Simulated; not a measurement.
# How the atoms sit in Rb₂CuBr₃

Rb₂CuBr₃ (space group Pnma, No. 62); a = 13.014 Å, b = 4.331 Å and c = 13.484 Å. The picture shows the structure after relaxing cell and atoms with PBEsol.

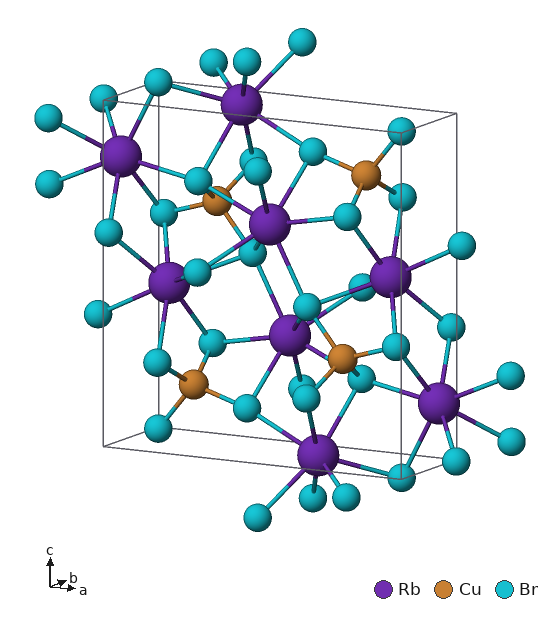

The frame is the conventional cell. Atoms beyond the cell are drawn where they complete the neighbours of those inside.

Each Rb has seven Br neighbours, 3.37–3.50 Å away. Each Cu has four Br neighbours, 2.43–2.50 Å away, at the corners of a distorted tetrahedron. The CuBr₄ tetrahedra share corners with one another. Taken together, the bonds run through the whole crystal in three dimensions.

The conventional cell holds 4 formula units in 760.0 Å³, which makes a density of 4.14 g/cm³. Whether Rb₂CuBr₃ takes this structure at room conditions isn't tested here.

Cost of the run (cell relaxation, PBEsol, Rb2CuBr3, 24 atoms, k-mesh 2×6×2, cutoff 420 eV): 2.1 min of wall time on 4 threads of Arm Neoverse V2, shared host.
